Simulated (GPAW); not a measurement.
NaAsF6 (R-3), treated twice.

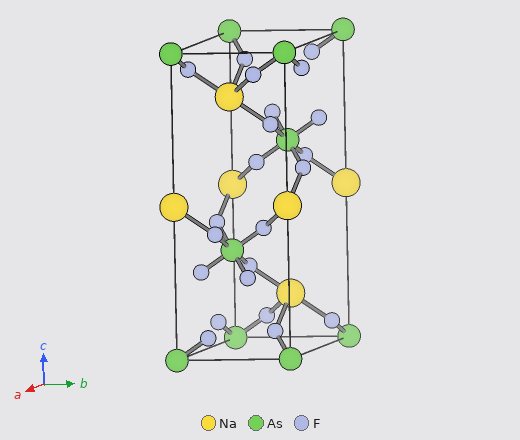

The structure (sodium yellow, arsenic green, fluorine light blue). Some periodic images of atoms are drawn too.

It takes space group R-3 (No. 148, trigonal). Conventional cell: a = 5.097 Å, b = 5.097 Å, c = 14.122 Å, α = 90.00°, β = 90.00°, γ = 120.00°. Nearest to Na lie 6 F at 2.28 Å. Nearest to As lie 6 F at 1.74 Å. Nearest to F lie 1 As at 1.74 Å and 1 Na at 2.28 Å. Farther neighbours and most contacts between anions are not listed.

```xyz
8
Lattice="2.5483 1.4713 4.7073 -2.5483 1.4713 4.7073 0.0000 -2.9425 4.7073" Properties=species:S:1:pos:R:3 pbc="T T T"
Na    0.0000    0.0000    7.0609
As    0.0000    0.0000    0.0000
F     0.6933   -1.7005    5.7157
F     1.1261    1.4507    5.7157
F    -1.8193    0.2499    5.7157
F    -0.6933    1.7005    8.4062
F    -1.1261   -1.4507    8.4062
F     1.8193   -0.2499    8.4062
```

The cell and positions are those that the Materials Project relaxed with its own functionals (PBE, PBE+U or r2SCAN), kept fixed.

The first (GPAW, G0W0 on LDA, PAW, 2×2×2 mesh, 165 bands, screening to 78 eV, Godby-Needs plasmon pole) moved the gap on the mesh from 5.47 eV to 10.87 eV.

What gap does the second give (GPAW, one-shot HSE06 on LDA, PAW, 2×2×2 mesh, static)?

8.32 eV, that is −2.55 eV from the first. A hybrid holds a fixed share of exchange, and no screening is computed.

The 2×2×2 mesh is coarse for this cell, which bears on the long-range parts of exchange and screening.

Wall times in the study that this comes from, which may hold more runs than are used here (GPAW, NaAsF6, 8 atoms, cutoff 600 eV), all on 4 MPI ranks of Arm Neoverse V1, shared host:

| run | level | k-mesh | bands | screening cutoff | frequencies | wall time |
| --- | --- | --- | --- | --- | --- | --- |
| SCF | LDA | 6×6×6 | – | – | – | 48 s |
| states at fixed density | LDA | 2×2×2 | 366 | – | – | 49 s |
| G0W0 | LDA | 2×2×2 | 165 | 78 eV | plasmon pole | 17 s |
| hybrid levels | HSE06 on LDA | 2×2×2 | – | – | – | 3.5 s |

Each time is that of one step. Some steps read the files of earlier runs, which need not all be listed here.

[Paths, hosts, dates, memory and timing lines, banners, echoed tables and standing remarks are left out of the program output.]

[Logs are printed without paths, hosts, clocks, repeated set-up lines and the standing remarks that a program may print on its own settings, such as how far it seeks lower states.]

[Runs of the session that timed out or met a known fault of the program may be left out.]

[Hosts, paths, dates, database ids (printed as entryN), source tags and the programs' standing remarks are cut or masked in the printed files.]
